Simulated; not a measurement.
# Electron bands of MoS₂ by PBEsol and RPBE

MoS₂, trigonal, space group R3m (No. 160); a = 3.143 Å and c = 18.846 Å. The same cell and path were run with PBEsol and RPBE. Each set has its zero at its own valence-band top.

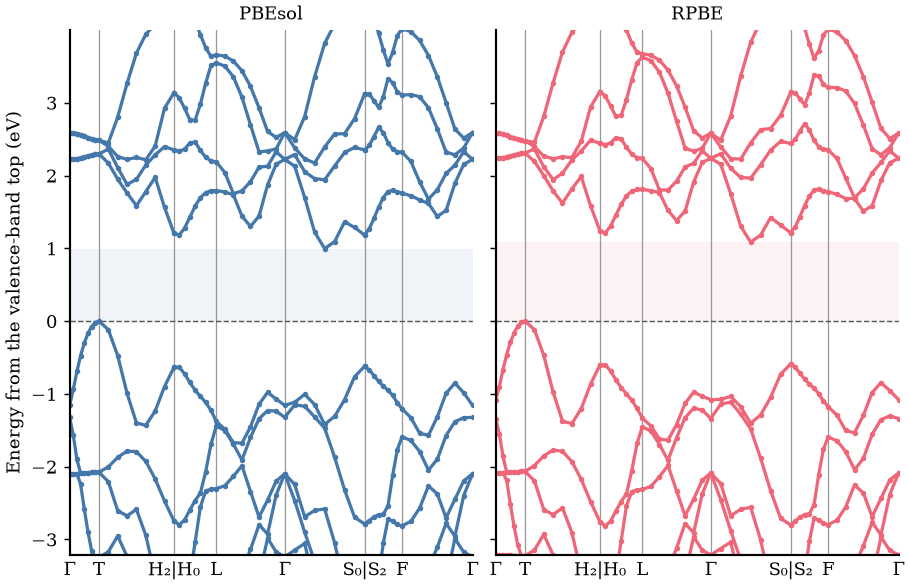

| functional | gap on the path (eV) | smallest vertical gap (eV) | valence top | conduction bottom |
| --- | --- | --- | --- | --- |
| PBEsol | 1.00 | 1.81 | T | between Γ and S₀ (about 50 % of the way from Γ) |
| RPBE | 1.09 | 1.80 | T | between Γ and S₀ (about 50 % of the way from Γ) |

RPBE gives the widest gap on this path, 1.09 eV, and PBEsol the narrowest, 1.00 eV: 0.09 eV apart. Both band edges stay at the same points. Spin–orbit coupling isn't included.

Values given without a source come from calculations.

What the underlying runs cost (MoS2, 3 atoms, k-mesh 12×12×12, cutoff 420 eV), all on 2 threads of Intel Xeon Platinum 8375C at 2.90GHz (Ice Lake), shared host:

| run | level | dense mesh | wall time |
| --- | --- | --- | --- |
| cell relaxation | PBEsol | – | 17 s |
| SCF, dense-mesh levels and bands, from a saved state | PBEsol | 18×18×18 | 27 s |
| SCF | RPBE | – | 8.2 s |
| SCF, dense-mesh levels and bands, from a saved state | RPBE | 18×18×18 | 22 s |
